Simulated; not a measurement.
# Al2O3: one atom moved over a plane, part 2 of 2

The task, for Al2O3: map the energy of atom 3 (O) over a plane.

DFT LDA, scalar-relativistic, plane waves, PAW. The steps go on from the part before.

## 12. Point p = -0.600, q = -0.300

input.yaml

```yaml
crystal:
  lattice:
    - [1.500843248, 0.8665122532, 5.76671378]
    - [-1.500843248, 0.8665122532, 5.76671378]
    - [0.0, -1.7330245065, 5.76671378]
  atoms:
    - { symbol: Al, position: [0.80706128, 0.80706128, 0.80706128] }
    - { symbol: Al, position: [0.30673961, 0.30673961, 0.30673961] }
    - { symbol: O, position: [0.7315408292, 1.0142246267, 1.1176940778] }
    - { symbol: O, position: [0.41787587, 0.41787587, 0.41787587] }
    - { symbol: O, position: [0.19349481, 0.19349481, 0.19349481] }
basis:
  ecutwfc: 420
kpoints:
  mp_grid: { grid: [12, 12, 12] }
hamiltonian:
  xc: lda
scf:
  occupations: { method: gaussian, width: 0.05 }
output:
  forces: true
  stress: true
  eigenvalues: true
```

Launch:

```bash
$ dft run input.yaml --threads 1 --pin off --max-ram 2560MiB --backend cpu --events-out ev --progress --plain --runs-dir out
```

The program printed, shortened:

```text
Warning: RAYON_NUM_THREADS=1 ignored (pool sized by the plan → 1); use --threads N
[...]
Pseudopotentials: kind: paw
Pseudopotential: Al, paw, valence charge 3, recommended cutoff 420 eV (normal), Al.paw
Pseudopotential: O, paw, valence charge 6, recommended cutoff 420 eV (normal), O.paw
Functional definition: SPW92
[...]
Crystal: 5 atoms, lattice volume = 44.998 Å³
Basis set: ecut = 420 eV, 841 PW (Γ), FFT grids on a1−a3, a2−a3, a3
Bands: 17, of which v1, the nominal top of the filled ones, is band 12 counted from 1 (11 counted from 0)
Symmetry: 1 space group operations
Space group: P1 (ITA 1), of the structure as read, at distance tolerance 3.6e-5 Å
k-points: 868 of 1728 (time reversal used)
[...]
SCF iter   1: F=—  HF=-2688.639059 eV  |F-HF|=—  |Δ(HF+E_count)|=         —  Δρ=2.07e-2  dr2=1.40e-1  ethr=1.77e-3  ⟨swp⟩=6.0  Hψ=90149  notcnv=0
[...]
SCF iter   6: F=-2688.596543 eV  HF=-2688.596543 eV  |F-HF|=8.49e-9  |Δ(HF+E_count)|=   4.38e-8  Δρ=6.43e-6  dr2=1.14e-8  ethr=4.17e-10  ⟨swp⟩=6.4  Hψ=70363  notcnv=0
[...]
SCF converged after 6 iterations
Free energy (F): -2688.596543 eV
[...]
E sigma→0 (E₀):  -2688.596543 eV
Fermi energy:    9.396376 eV
[...]
--- Forces (eV/Å), atoms counted from 1 ---
  atom   1  Al     0.02186788    -0.00021941     1.15429423
  atom   2  Al   -51.04687444   -21.09379414    13.19748278
  atom   3  O     54.07492160    22.60338856    -9.19069187
  atom   4  O     -0.67857603    -0.41402666    -1.41979212
  atom   5  O     -2.37123771    -1.09530116    -3.74131170
[...]
--- Stress (GPa, compression-positive) ---
      179.401272      82.631395     -48.801180
       82.631391      10.435464     -18.742865
      -48.801182     -18.742867      24.485697
  P = ⅓ Tr σ = 71.4408 GPa (714.408 kbar)
--- Band table (eV; the first three rows and the last of 868) ---
  k-point 0: bands = ["-12.1280", "-10.4013", "-8.8765", "2.2970", "2.4524", "4.0385", "4.3051", "5.3661", "5.3954", "6.5088", "6.6026", "8.0369", "10.7559", "14.5348", "15.1230", "19.6487"]
[...]
```

Wall time 99 s (1 thread of Intel Xeon at 2.50GHz (Skylake/Cascade Lake), shared host); peak memory 0.91 GiB.

## 13. p = -0.600, q = 0.300

Changes to input.yaml since step 12:

```diff
@@ -8,3 +8,3 @@
     - { symbol: Al, position: [0.30673961, 0.30673961, 0.30673961] }
-    - { symbol: O, position: [0.7315408292, 1.0142246267, 1.1176940778] }
+    - { symbol: O, position: [0.7662226268, 1.0489064242, 1.1523758753] }
     - { symbol: O, position: [0.41787587, 0.41787587, 0.41787587] }
```

Launch:

```bash
$ dft run input.yaml --threads 1 --pin off --max-ram 2560MiB --backend cpu --events-out ev --progress --plain --runs-dir out
```

The program printed, shortened:

```text
Warning: RAYON_NUM_THREADS=1 ignored (pool sized by the plan → 1); use --threads N
[...]
[... 4 set-up lines as earlier in the session ...]
[...]
Crystal: 5 atoms, lattice volume = 44.998 Å³
Basis set: ecut = 420 eV, 841 PW (Γ), FFT grids on a1−a3, a2−a3, a3
Bands: 17, of which v1, the nominal top of the filled ones, is band 12 counted from 1 (11 counted from 0)
[... 2 set-up lines as earlier in the session ...]
k-points: 868 of 1728 (time reversal used)
[...]
SCF iter   1: F=—  HF=-2687.960958 eV  |F-HF|=—  |Δ(HF+E_count)|=         —  Δρ=2.18e-2  dr2=1.38e-1  ethr=1.77e-3  ⟨swp⟩=6.0  Hψ=90167  notcnv=0
[...]
SCF iter   6: F=-2687.918009 eV  HF=-2687.918009 eV  |F-HF|=2.96e-8  |Δ(HF+E_count)|=   9.10e-8  Δρ=1.15e-5  dr2=3.93e-8  ethr=4.17e-10  ⟨swp⟩=6.8  Hψ=72993  notcnv=0
[...]
SCF converged after 6 iterations
Free energy (F): -2687.918009 eV
[...]
E sigma→0 (E₀):  -2687.918009 eV
Fermi energy:    9.415252 eV
[...]
--- Forces (eV/Å), atoms counted from 1 ---
  atom   1  Al     0.01669969     0.02335095    -1.34391047
  atom   2  Al   -55.46456318   -22.91164010   -11.81005531
  atom   3  O     58.41856695    24.38454957     8.06274447
  atom   4  O     -2.35985015    -1.24427261     3.61434870
  atom   5  O     -0.61092880    -0.25201648     1.47674273
[...]
--- Stress (GPa, compression-positive) ---
      194.704370      88.680960      45.147016
       88.680956      12.963729      18.633535
       45.147007      18.633533      20.324987
  P = ⅓ Tr σ = 75.9977 GPa (759.977 kbar)
--- Band table (eV; the first three rows and the last of 868) ---
  k-point 0: bands = ["-12.0893", "-10.4489", "-8.8670", "2.2825", "2.4927", "4.0501", "4.3417", "5.2357", "5.2581", "6.5893", "6.6877", "8.0020", "10.8285", "14.3546", "15.0528", "19.6361"]
[...]
```

Wall time 1.7 min (1 thread of Intel Xeon at 2.50GHz (Skylake/Cascade Lake), shared host); peak memory 0.91 GiB.

## 14. p = -0.300, q = -0.600

Changes to input.yaml since step 13:

```diff
@@ -8,3 +8,3 @@
     - { symbol: Al, position: [0.30673961, 0.30673961, 0.30673961] }
-    - { symbol: O, position: [0.7662226268, 1.0489064242, 1.1523758753] }
+    - { symbol: O, position: [0.8256727714, 0.9670146701, 1.0187493957] }
     - { symbol: O, position: [0.41787587, 0.41787587, 0.41787587] }
```

Launch:

```bash
$ dft run input.yaml --threads 1 --pin off --max-ram 2560MiB --backend cpu --events-out ev --progress --plain --runs-dir out
```

The program printed, shortened:

```text
[...]
SCF converged after 6 iterations
Free energy (F): -2696.227297 eV
[...]
E sigma→0 (E₀):  -2696.227297 eV
Fermi energy:    9.432174 eV
[...]
--- Forces (eV/Å), atoms counted from 1 ---
  atom   1  Al     0.00114868    -0.00513709     2.31978772
  atom   2  Al    -5.65010611    -3.19149765    -0.32694473
  atom   3  O      7.63945834     4.55988528     5.84307102
  atom   4  O     -0.15225546    -0.14687031    -2.53048834
  atom   5  O     -1.83827275    -1.21638988    -5.30542371
[...]
--- Stress (GPa, compression-positive) ---
       25.721871      17.188464      -3.728533
       17.188463      -4.955540      -1.051348
       -3.728530      -1.051345       2.343945
  P = ⅓ Tr σ = 7.7034 GPa (77.034 kbar)
--- Band table (eV; the first three rows and the last of 868) ---
  k-point 0: bands = ["-12.0750", "-10.5280", "-8.0947", "2.0784", "3.1795", "3.9984", "5.2417", "5.2735", "5.2985", "6.8225", "7.0087", "7.9888", "10.6037", "14.8270", "16.8226", "18.5734"]
[...]
```

Run time: 1.7 min. Hardware: 1 thread of Intel Xeon at 2.50GHz (Skylake/Cascade Lake), shared host; peak memory 0.91 GiB.

## 15. The scan collected

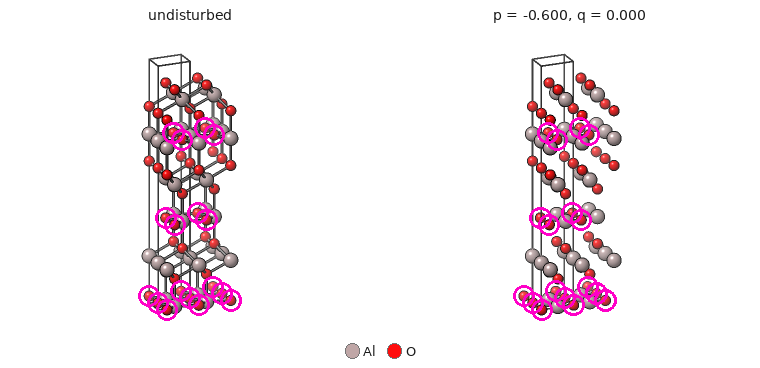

The undisturbed cell and the costliest point of the scan, at one scale, with neighbouring cells. Atom 3 and its images are ringed.

Energy above the undisturbed cell in eV/cell; points alike by symmetry are filled in, and a dash was not computed:

```csv
p \ q,-0.600,-0.300,0.000,0.300,0.600
-0.600,8.480,10.744,12.629,11.422,9.125
-0.300,3.113,–,–,–,–
0.000,2.002,–,0.000,–,1.927
0.300,–,–,–,–,–
0.600,4.312,–,3.626,–,4.404
```

Pressure in GPa:

```csv
p \ q,-0.600,-0.300,0.000,0.300,0.600
-0.600,48.8,71.4,85.7,76.0,53.8
-0.300,7.7,–,–,–,–
0.000,-2.0,–,-3.9,–,-2.2
0.300,–,–,–,–,–
0.600,18.8,–,26.9,–,20.3
```

Gap on the mesh in eV:

```csv
p \ q,-0.600,-0.300,0.000,0.300,0.600
-0.600,1.35,2.72,3.59,2.83,1.46
-0.300,2.34,–,–,–,–
0.000,2.91,–,4.22,–,3.08
0.300,–,–,–,–,–
0.600,1.74,–,3.38,–,1.82
```

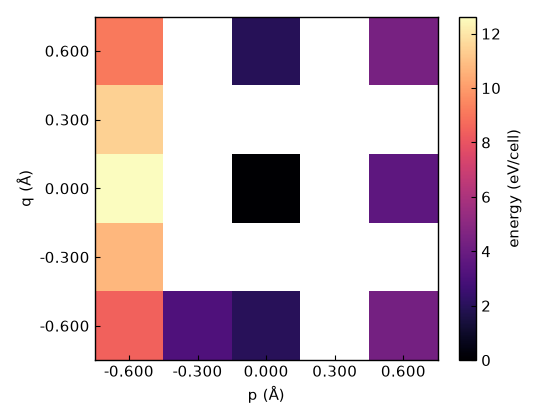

The energy map; blank cells were not computed.

## 16. Results

What follows sums up all 2 parts.

| quantity | value |
| --- | --- |
| highest point | 12.629 eV/cell at (p, q) = (-0.600, 0.000) |
| lowest point away from the origin | 1.927 eV/cell at (0.000, 0.600) |

**Reading.** No computed point lies below the origin. The gap on the mesh runs from 1.35 to 4.22 eV over the map. Where forces pass 15 eV/Å atoms stand far too close, the PAW spheres overlap strongly and those numbers are rough.
